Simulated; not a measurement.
# TiAl: a listed cell, distorted in several ways

How do energy, forces, pressure and gap of TiAl change under moves of single atoms, random distortions, further strains and shifts, distortions that keep the symmetry? Each case is one self-consistent run.

Program: an electronic-structure code. Level of theory: DFT PBE, scalar-relativistic, plane waves, PAW. These are calculated values, not measurements.

1 further run of the same task is left out (set aside as unsound or not needed).

### Step 1. Starting point

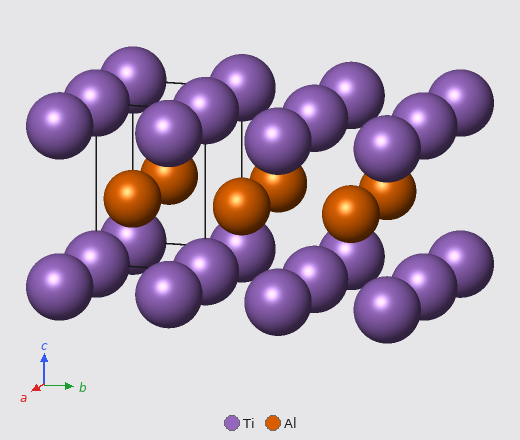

Start, viewed slightly off an axis; titanium purple, aluminium orange. 2×3×1 cells are drawn. Atoms on the faces are drawn again on the opposite ones.

As a file:

```xyz
2
Lattice="2.8373 0.0000 0.0000 0.0000 2.8373 0.0000 0.0000 0.0000 4.0591" Properties=species:S:1:pos:R:3 pbc="T T T"
Ti    0.0000    0.0000    0.0000
Al    1.4186    1.4186    2.0295
```

The structure comes from the Crystallography Open Database.

### Step 2. A change within a subgroup

What differs from the listed cell: strain xx, yy, zz, yz, xz, xy = -0.4, -0.4, +8.6, +0.0, +0.0, +0.0 %; atoms moved by 0.06 Å root mean square, at most 0.06 Å.

input.yaml reads:

```yaml
crystal:
  lattice:
    - [2.826716871, 0.0, 0.0]
    - [0.0, 2.826716871, 0.0]
    - [0.0, 0.0, 4.409278557]
  atoms:
    - { symbol: Ti, position: [0.0, 0.0, -0.0147816018] }
    - { symbol: Al, position: [0.5, 0.5, 0.5147816018] }
basis:
  ecutwfc: 420
kpoints:
  mp_grid: { grid: [14, 14, 8] }
hamiltonian:
  xc: pbe
scf:
  occupations: { method: gaussian, width: 0.1 }
output:
  forces: true
  stress: true
  eigenvalues: true
```

On the command line:

```
dft run input.yaml --threads 1 --pin off --max-ram 1331MiB --backend cpu --events-out ev --progress --plain --runs-dir out
```

Standard output, shortened:

```text
Warning: RAYON_NUM_THREADS=1 ignored (pool sized by the plan → 1); use --threads N
[...]
Pseudopotentials: kind: paw
Pseudopotential: Ti, paw, valence charge 12, recommended cutoff 420 eV (normal), Ti.paw
Pseudopotential: Al, paw, valence charge 3, recommended cutoff 420 eV (normal), Al.paw
Functional definition: PBE
[...]
Crystal: 2 atoms, lattice volume = 35.232 Å³
Basis set: ecut = 420 eV, 691 PW (Γ), exchange–correlation on 40×40×60 points (8 copies of the dense FFT grid, shifted against one another)
Bands: 12, of which v1, the nominal top of the filled ones, is band 8 counted from 1 (7 counted from 0)
Symmetry: 8 space group operations
Space group: P4mm (ITA 99), of the structure as read, at distance tolerance 3.3e-5 Å
k-points: 180 of 1568 (time reversal used)
[...]
SCF iter   1: F=—  HF=-3037.847272 eV  |F-HF|=—  |Δ(HF+E_count)|=         —  Δρ=3.85e-3  dr2=2.40e-3  ethr=1.77e-3  ⟨swp⟩=4.9  Hψ=10936  notcnv=0
[...]
SCF iter   6: F=-3037.847135 eV  HF=-3037.847135 eV  |F-HF|=5.17e-9  |Δ(HF+E_count)|=   5.49e-8  Δρ=7.69e-6  dr2=1.90e-8  ethr=6.67e-10  ⟨swp⟩=5.1  Hψ=9166  notcnv=0
[...]
SCF converged after 6 iterations
Free energy (F): -3037.847135 eV
[...]
E sigma→0 (E₀):  -3037.842183 eV
Entropy (-TS):   -0.009904 eV (-4.952 meV/atom)
Fermi energy:    9.953615 eV
[...]
--- Forces (eV/Å), atoms counted from 1 ---
  atom   1  Ti     0.00000000     0.00000000     0.44890394
  atom   2  Al    -0.00000000     0.00000000    -0.44894497
[...]
--- Stress (GPa, compression-positive) ---
       -5.185476       0.000000      -0.000000
        0.000000      -5.185476       0.000000
       -0.000000       0.000000     -11.174121
  P = ⅓ Tr σ = -7.1817 GPa (-71.817 kbar)
--- Band table (eV; the first three rows and the last of 180) ---
  k-point 0: bands = ["-46.7911", "-23.1824", "-22.7443", "-22.7443", "1.2090", "7.9436", "8.8556", "9.1686", "12.0734", "12.0734", "13.1754", "14.6486"]
[...]
```

Wall time 15 s (1 thread of an x86-64 CPU, shared host); peak memory 0.4 GiB.

### Step 3. A run with other settings

input.yaml: that of step 2 with these lines changed.

```diff
@@ -16,5 +16,6 @@
   occupations: { method: gaussian, width: 0.1 }
+  max_iter: 1
 output:
   forces: true
+  eigenvalues: true
   stress: true
-  eigenvalues: true
```

On the command line:

```
dft run input.yaml --threads 1 --pin off --max-ram 1331MiB --backend cpu --events-out ev --progress --plain --runs-dir out
```

Standard output:

```text
Warning: RAYON_NUM_THREADS=1 ignored (pool sized by the plan → 1); use --threads N
Engine: dft, x86_64-unknown-linux-gnu
[... 4 set-up lines as earlier in the session ...]
  parameter kappa = 0.804
  parameter beta = 0.06672455060314922
  exchange = pbe_x(kappa = kappa, mu = beta*pi^2/3)
  correlation = pbe_c(beta = beta)
Crystal: 2 atoms, lattice volume = 35.232 Å³
Basis set: ecut = 420 eV, 691 PW (Γ), exchange–correlation on 40×40×60 points (8 copies of the dense FFT grid, shifted against one another)
Bands: 12, of which v1, the nominal top of the filled ones, is band 8 counted from 1 (7 counted from 0)
[... 2 set-up lines as earlier in the session ...]
k-points: 180 of 1568 (time reversal used)
Non-local potential: Ti, projectors of the file, l = 0: 3, l = 1: 2, l = 2: 3, l = 3: 1
Non-local potential: Al, projectors of the file, l = 0: 2, l = 1: 2, l = 2: 1
PAW form: soft (Blöchl's): semilocal exchange-correlation on the pseudo side does not see the compensation charge
PAW one-centre angular grid: Ti, 590 points (default); XC on 64 Gauss nodes
PAW one-centre angular grid: Al, 110 points (default); XC on 64 Gauss nodes
Initial density: superposition of atomic densities (neutral atoms: chi_scale 0, normalization atom), corrected by the library's trained network
Initial wavefunctions: pseudopotential atomic-orbital guess
Functional: x = pbe(κ = 0.804, μ = 0.2195149727645171), c = pbe(β = 0.06672455060314922)
SCF iter   1: F=—  HF=-3037.847186 eV  |F-HF|=—  |Δ(HF+E_count)|=         —  Δρ=3.85e-3  dr2=2.42e-3  ethr=1.77e-3  ⟨swp⟩=3.1  Hψ=21620  notcnv=0
preconditioner: auto → none  [metal: Δε(μ)=0.020 eV  Ē_g=4.963 eV  σ=0.100 eV  W_gap=0.11  n_scr=6 (ndim 8)  ℏωp=16.6 eV  f_vac=0.000  D(μ)=1.97/eV (n_scr^D=20)  sad-step TF]
Error: did not converge after 1 iterations: dr2 = 2.42e-3 (threshold 1.00e-7), under the density mixer `msr1`, which `scf.mixing.algorithm: auto` chose by the deck's other keys (type `scf.mixing.algorithm: msr1` to keep it); raise `scf.max_iter`, which need not help a stalled SCF, or adjust the mixing (`scf.mixing`) or, under a smearing, its width (`scf.occupations.width`, in either direction: another width is another result); this SCF holds its density and magnetisation to the symmetry operations that it keeps, and cannot end on a state that breaks one of them: if the state sought breaks one, re-run with `crystal.symmetry.detect: false`, without `crystal.symmetry.time_reversal: true`, on a non-collinear deck whose state breaks time reversal, with `crystal.symmetry.time_reversal: false` beside it (there exact exchange or a DFT+U term alone can polarise the run; a magnetic state wants starting moments), where the deck allows it (that run may end on another state, and need not converge either); this run sums exchange and correlation on more points than the dense box has (`basis.xc_grid`), where a deck that converges on the dense box may not converge: try another level (where the key is left out runs that use forces, runs that use the stress, dielectric runs by a finite field, finite-displacement phonons, runs of phonons.displacement_patterns under a GGA or a meta-GGA, phonons by method: dfpt, dielectric runs by the response, runs on support functions, runs on PAW files under a meta-GGA or a hybrid on one, runs at kind: all_electron or under a hybrid on a GGA, runs under a text's formulas of a gradient, and runs on PAW files that evaluate rPW86 or Becke's exchange or LYP's correlation can take a finer level, which can go by the root key accuracy; a number is taken as typed), or, where it is served, `1`, the dense box, on which forces and the stress change with where the atoms sit on the grid; a lower level also moves a field's Born charges, by the response (dielectric, § Limitations, in the input reference) or by a finite field; under a meta-GGA, try another mixer (`scf.mixing.algorithm: anderson` or `broyden`); mind that the stability of the state on which such a run converges can go unchecked at the default of `scf.lower_state_search`; see `basis.xc_grid`, Limitations — the other mixer that `auto` picks from is left to try (`scf.mixing.algorithm: broyden`); it can need more iterations, either can converge an SCF that the other leaves open, and the two can end on different states; the input reference at `scf.mixing.algorithm` says more, and from which start to try it
```

Run time: 10 s. Hardware: 1 thread of an x86-64 CPU, shared host; peak memory 0.36 GiB.

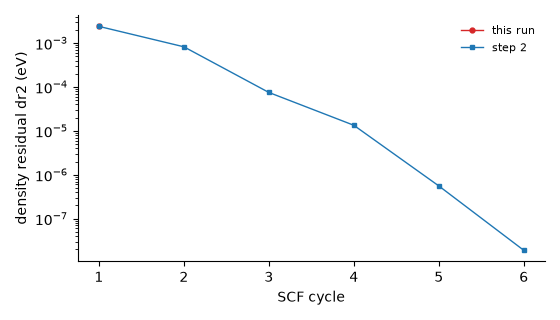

Convergence of the two runs.

### Step 4. Reading the log

After 1 cycle the loop was ended unconverged. The density residual dr2 stood at 0.00242 eV (threshold 1.0e-7). Nothing that it prints is a result.

Look at the input: scf.max_iter is 1. The run was allowed too few self-consistency cycles to reach its threshold.

What to do: delete scf.max_iter (the default then holds).

### Step 5. Forces of step 2

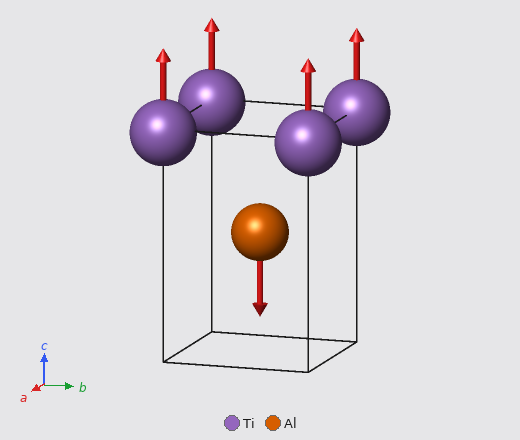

The distorted cell with the forces as red arrows; the longest stands for 0.45 eV/Å.

### Step 6. A random distortion, cell strained

Against the listed cell: strain xx, yy, zz, yz, xz, xy = +1.0, +1.8, +2.9, -0.3, -0.5, -0.3 %; atoms moved by 0.06 Å root mean square, at most 0.06 Å.

input.yaml reads:

```yaml
crystal:
  lattice:
    - [2.866155341, -0.007547218, -0.013959516]
    - [-0.007547218, 2.889676558, -0.009221225]
    - [-0.019970772, -0.013192075, 4.178112812]
  atoms:
    - { symbol: Ti, position: [0.0044478906, -0.0194656892, 0.004863147] }
    - { symbol: Al, position: [0.4955521094, 0.5194656892, 0.495136853] }
basis:
  ecutwfc: 420
kpoints:
  mp_grid: { grid: [12, 12, 10] }
hamiltonian:
  xc: pbe
scf:
  occupations: { method: gaussian, width: 0.1 }
output:
  forces: true
  stress: true
  eigenvalues: true
  populations: true
```

On the command line:

```
dft run input.yaml --threads 1 --pin off --max-ram 1331MiB --backend cpu --events-out ev --progress --plain --runs-dir out
```

Standard output, shortened:

```text
Warning: RAYON_NUM_THREADS=1 ignored (pool sized by the plan → 1); use --threads N
[...]
[... 4 set-up lines as earlier in the session ...]
[...]
Crystal: 2 atoms, lattice volume = 34.603 Å³
Basis set: ecut = 420 eV, 673 PW (Γ), exchange–correlation on 40×40×60 points (8 copies of the dense FFT grid, shifted against one another)
Bands: 12, of which v1, the nominal top of the filled ones, is band 8 counted from 1 (7 counted from 0)
Symmetry: 1 space group operations
Space group: P1 (ITA 1), of the structure as read, at distance tolerance 3.3e-5 Å
k-points: 724 of 1440 (time reversal used)
[...]
SCF iter   1: F=—  HF=-3037.911823 eV  |F-HF|=—  |Δ(HF+E_count)|=         —  Δρ=2.83e-3  dr2=1.23e-3  ethr=1.77e-3  ⟨swp⟩=5.0  Hψ=43770  notcnv=0
[...]
SCF converged after 6 iterations
Free energy (F): -3037.911888 eV
[...]
E sigma→0 (E₀):  -3037.907300 eV
Entropy (-TS):   -0.009174 eV (-4.587 meV/atom)
Fermi energy:    10.145805 eV
[...]
--- Forces (eV/Å), atoms counted from 1 ---
  atom   1  Ti    -0.09525850     0.39535350    -0.17654471
  atom   2  Al     0.09525581    -0.39534957     0.17659047
[...]
--- Stress (GPa, compression-positive) ---
       -5.381322       0.131189       0.961846
        0.131189      -6.476640       0.291111
        0.961845       0.291111      -6.262021
  P = ⅓ Tr σ = -6.0400 GPa (-60.400 kbar)
--- Band table (eV; the first three rows and the last of 724) ---
  k-point 0: bands = ["-46.5803", "-22.9698", "-22.5864", "-22.5623", "1.4139", "8.3877", "9.3874", "9.6705", "12.1434", "12.1953", "13.2255", "15.7500"]
[...]
--- Löwdin populations: 2 sites ---
  site symbol       q [e]
     0     Ti     11.4507
     1     Al      3.4625
  spilling = 0.005785 (of n_electrons = 15.000000)
```

It took 74 s on 1 thread of an x86-64 CPU, shared host; peak memory 0.64 GiB.

By site:

```
atom  Löwdin electrons
 Ti1             11.45
 Al2              3.46
```

### Step 7. A change within the space group

Against the listed cell: strain xx, yy, zz, yz, xz, xy = -2.3, -2.3, -5.3, +0.0, +0.0, +0.0 %.

input.yaml reads:

```yaml
crystal:
  lattice:
    - [2.771049045, 0.0, 0.0]
    - [0.0, 2.771049045, 0.0]
    - [0.0, 0.0, 3.842547015]
  atoms:
    - { symbol: Ti, position: [0.0, 0.0, 0.0] }
    - { symbol: Al, position: [0.5, 0.5, 0.5] }
basis:
  ecutwfc: 420
kpoints:
  mp_grid: { grid: [14, 14, 10] }
hamiltonian:
  xc: pbe
scf:
  occupations: { method: gaussian, width: 0.1 }
output:
  forces: true
  stress: true
  eigenvalues: true
```

On the command line:

```
dft run input.yaml --threads 1 --pin off --max-ram 1331MiB --backend cpu --events-out ev --progress --plain --runs-dir out
```

Standard output, shortened:

```text
Warning: RAYON_NUM_THREADS=1 ignored (pool sized by the plan → 1); use --threads N
[...]
[... 4 set-up lines as earlier in the session ...]
[...]
Crystal: 2 atoms, lattice volume = 29.506 Å³
Basis set: ecut = 420 eV, 585 PW (Γ), exchange–correlation on 40×40×54 points (8 copies of the dense FFT grid, shifted against one another)
Bands: 12, of which v1, the nominal top of the filled ones, is band 8 counted from 1 (7 counted from 0)
Symmetry: 16 space group operations
Space group: P4/mmm (ITA 123), of the structure as read, at distance tolerance 3.1e-5 Å
k-points: 216 of 1960
[...]
SCF iter   1: F=—  HF=-3037.866362 eV  |F-HF|=—  |Δ(HF+E_count)|=         —  Δρ=3.94e-3  dr2=7.68e-3  ethr=1.77e-3  ⟨swp⟩=4.9  Hψ=13041  notcnv=0
[...]
the search or the solves at the SCF's close seem to have found levels that the self-consistency loop had missed (the run counts 1). By its estimate they hold under 1e-12 electrons; where the run keeps them, the occupations were computed again with them
[...]
SCF converged after 6 iterations
Free energy (F): -3037.864693 eV
[...]
E sigma→0 (E₀):  -3037.860417 eV
Entropy (-TS):   -0.008551 eV (-4.276 meV/atom)
Fermi energy:    12.292594 eV
[...]
--- Forces (eV/Å), atoms counted from 1 ---
  atom   1  Ti    -0.00000000     0.00000000     0.00000000
  atom   2  Al     0.00000000     0.00000000     0.00000000
[...]
--- Stress (GPa, compression-positive) ---
       12.068046       0.000000       0.000000
        0.000000      12.068046       0.000000
        0.000000       0.000000      14.669011
  P = ⅓ Tr σ = 12.9350 GPa (129.350 kbar)
--- Band table (eV; the first three rows and the last of 216) ---
  k-point 0: bands = ["-44.1113", "-20.5287", "-20.0522", "-20.0522", "2.8389", "10.3005", "11.2829", "12.4767", "14.6061", "14.6061", "15.8418", "19.6378"]
[...]
```

It took 15 s on 1 thread of an x86-64 CPU, shared host; peak memory 0.38 GiB.

### Step 8. A further run, with the input changed

input.yaml: that of step 7 with these lines changed.

```diff
@@ -16,5 +16,7 @@
   occupations: { method: gaussian, width: 0.1 }
+  mixing: { algorithm: broyden, beta: 1.0, ndim: 1, preconditioner: none }
+  max_iter: 100
 output:
   forces: true
+  eigenvalues: true
   stress: true
-  eigenvalues: true
```

On the command line:

```
dft run input.yaml --threads 1 --pin off --max-ram 1331MiB --backend cpu --events-out ev --progress --plain --runs-dir out
```

Standard output, shortened:

```text
Warning: RAYON_NUM_THREADS=1 ignored (pool sized by the plan → 1); use --threads N
[...]
[... 4 set-up lines as earlier in the session ...]
[...]
Crystal: 2 atoms, lattice volume = 29.506 Å³
Basis set: ecut = 420 eV, 585 PW (Γ), exchange–correlation on 40×40×54 points (8 copies of the dense FFT grid, shifted against one another)
Bands: 12, of which v1, the nominal top of the filled ones, is band 8 counted from 1 (7 counted from 0)
[... 2 set-up lines as earlier in the session ...]
k-points: 216 of 1960
[...]
SCF iter   1: F=—  HF=-3037.866347 eV  |F-HF|=—  |Δ(HF+E_count)|=         —  Δρ=3.94e-3  dr2=7.68e-3  ethr=1.77e-3  ⟨swp⟩=4.9  Hψ=13042  notcnv=0
[...]
SCF converged after 11 iterations
Stability not checked: this state was not tested for a lower state beside it, because the mixer in use, unlike msr1, does not test its closes by its own steps (another_mixer; see scf.mixing.algorithm and scf.lower_state_search)
Free energy (F): -3037.864693 eV
[...]
E sigma→0 (E₀):  -3037.860417 eV
Entropy (-TS):   -0.008551 eV (-4.276 meV/atom)
Fermi energy:    12.292626 eV
[...]
--- Forces (eV/Å), atoms counted from 1 ---
  atom   1  Ti    -0.00000000     0.00000000     0.00000000
  atom   2  Al     0.00000000     0.00000000     0.00000000
[...]
--- Stress (GPa, compression-positive) ---
       12.068382       0.000000       0.000000
        0.000000      12.068382       0.000000
        0.000000       0.000000      14.668321
  P = ⅓ Tr σ = 12.9350 GPa (129.350 kbar)
--- Band table (eV; the first three rows and the last of 216) ---
  k-point 0: bands = ["-44.1113", "-20.5288", "-20.0522", "-20.0522", "2.8388", "10.3006", "11.2830", "12.4767", "14.6061", "14.6061", "15.8419", "19.6377"]
[...]
```

Wall time 14 s (1 thread of an x86-64 CPU, shared host); peak memory 0.37 GiB.

### Step 9. Checking the result

The program finished normally. Convergence says nothing about whether the input makes sense.

In the input, scf.mixing.algorithm is broyden; scf.mixing.beta is 1.0; scf.mixing.ndim is 1; scf.mixing.preconditioner is none. The risk: mixing too aggressive. Here it did no harm, as the sound run's energy shows (within 1 meV an atom). Several mixing settings were changed at once, so this run can't tell how much each is to blame.

To undo it: delete scf.mixing.algorithm, scf.mixing.beta, scf.mixing.ndim and scf.mixing.preconditioner (the default then holds).

```
    run     ending  energy change  pressure (GPa)  gap (eV)  force (eV/Å)  cycles  time
 step 7  converged              0            12.9      0.00          0.00       6  15 s
altered  converged   0.0 meV/atom            12.9      0.00          0.00      11  14 s
```

The changed mixing doesn't alter the result here (within 0.5 meV/atom). Cost: 11 SCF cycles against 6.

### Step 10. A single atom displaced

The change: atom 1 (Ti) moved by 0.09 Å.

input.yaml reads:

```yaml
crystal:
  lattice:
    - [2.8373, 0.0, 0.0]
    - [0.0, 2.8373, 0.0]
    - [0.0, 0.0, 4.0591]
  atoms:
    - { symbol: Ti, position: [0.0317202975, 0.0, 0.0] }
    - { symbol: Al, position: [0.5, 0.5, 0.5] }
basis:
  ecutwfc: 420
kpoints:
  mp_grid: { grid: [14, 14, 10] }
hamiltonian:
  xc: pbe
scf:
  occupations: { method: gaussian, width: 0.1 }
output:
  forces: true
  stress: true
  eigenvalues: true
  write_density: true
  write_potential: true
  elf: true
  volumetric_format: npy
```

On the command line:

```
dft run input.yaml --threads 1 --pin off --max-ram 1331MiB --backend cpu --events-out ev --progress --plain --runs-dir out
```

Standard output, shortened:

```text
Warning: RAYON_NUM_THREADS=1 ignored (pool sized by the plan → 1); use --threads N
[...]
[... 4 set-up lines as earlier in the session ...]
[...]
Crystal: 2 atoms, lattice volume = 32.677 Å³
Basis set: ecut = 420 eV, 657 PW (Γ), exchange–correlation on 40×40×60 points (8 copies of the dense FFT grid, shifted against one another)
Bands: 12, of which v1, the nominal top of the filled ones, is band 8 counted from 1 (7 counted from 0)
Symmetry: 4 space group operations
Space group: Pmm2 (ITA 25), of the structure as read, at distance tolerance 3.2e-5 Å
k-points: 384 of 1960 (time reversal used)
[...]
SCF iter   1: F=—  HF=-3037.965742 eV  |F-HF|=—  |Δ(HF+E_count)|=         —  Δρ=3.44e-3  dr2=3.32e-3  ethr=1.77e-3  ⟨swp⟩=5.0  Hψ=23254  notcnv=0
[...]
SCF iter   6: F=-3037.965358 eV  HF=-3037.965358 eV  |F-HF|=1.14e-10  |Δ(HF+E_count)|=   1.13e-8  Δρ=1.31e-6  dr2=3.61e-10  ethr=2.17e-10  ⟨swp⟩=4.6  Hψ=22462  notcnv=0
[...]
SCF converged after 6 iterations
Free energy (F): -3037.965358 eV
[...]
E sigma→0 (E₀):  -3037.960934 eV
Entropy (-TS):   -0.008848 eV (-4.424 meV/atom)
Fermi energy:    10.896572 eV
[...]
--- Forces (eV/Å), atoms counted from 1 ---
  atom   1  Ti    -0.39052109     0.00000000     0.00000000
  atom   2  Al     0.39051721     0.00000000     0.00000000
[...]
--- Stress (GPa, compression-positive) ---
       -0.997319       0.000000       0.000000
        0.000000      -0.869446       0.000000
        0.000000       0.000000       0.284950
  P = ⅓ Tr σ = -0.5273 GPa (-5.273 kbar)
--- Band table (eV; the first three rows and the last of 384) ---
  k-point 0: bands = ["-45.7269", "-22.1269", "-21.7018", "-21.7017", "1.8909", "9.0557", "10.0508", "10.5895", "13.0100", "13.0214", "14.1381", "17.0691"]
[...]
```

Wall time 34 s (1 thread of an x86-64 CPU, shared host); peak memory 0.48 GiB.

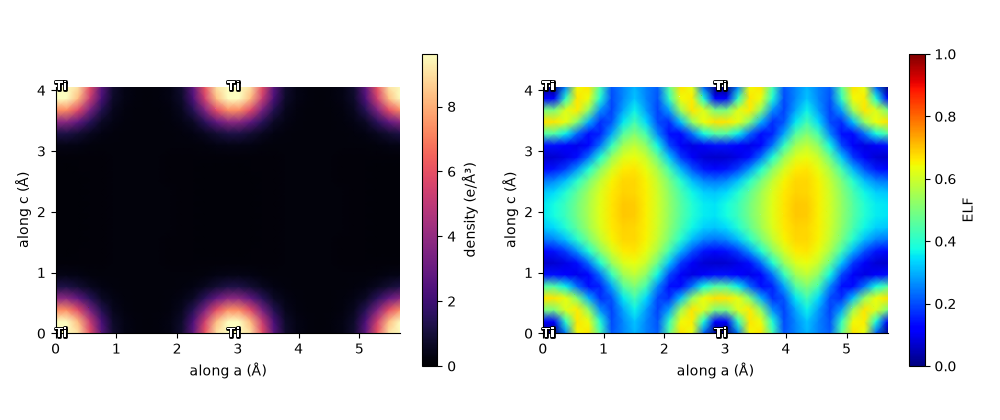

Density (left) and ELF (right) in a lattice plane of the grid's cell (edges 2.84 and 4.06 Å, at 0.000 of the third edge), which holds Ti. Only atoms in the plane are labelled. Both are smooth fields of the valence electrons: close to the nuclei they are not physical.

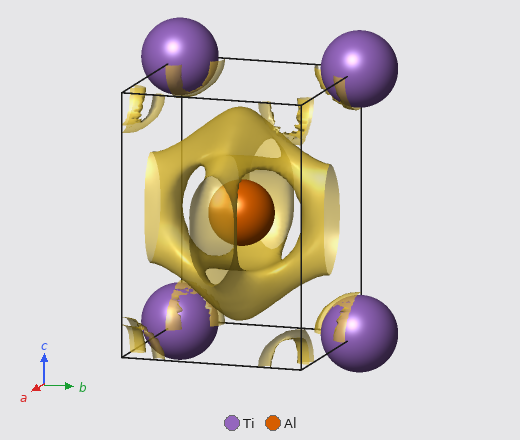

Surface of ELF = 0.64, drawn in one cell.

Maxima of ELF outside the ion cores: 0.77 beside Al, off the lines to its neighbours, 1.1 Å from Al; 0.70 on the Al–Al line, 1.4 Å from Al.

[end of part 1 of 2]
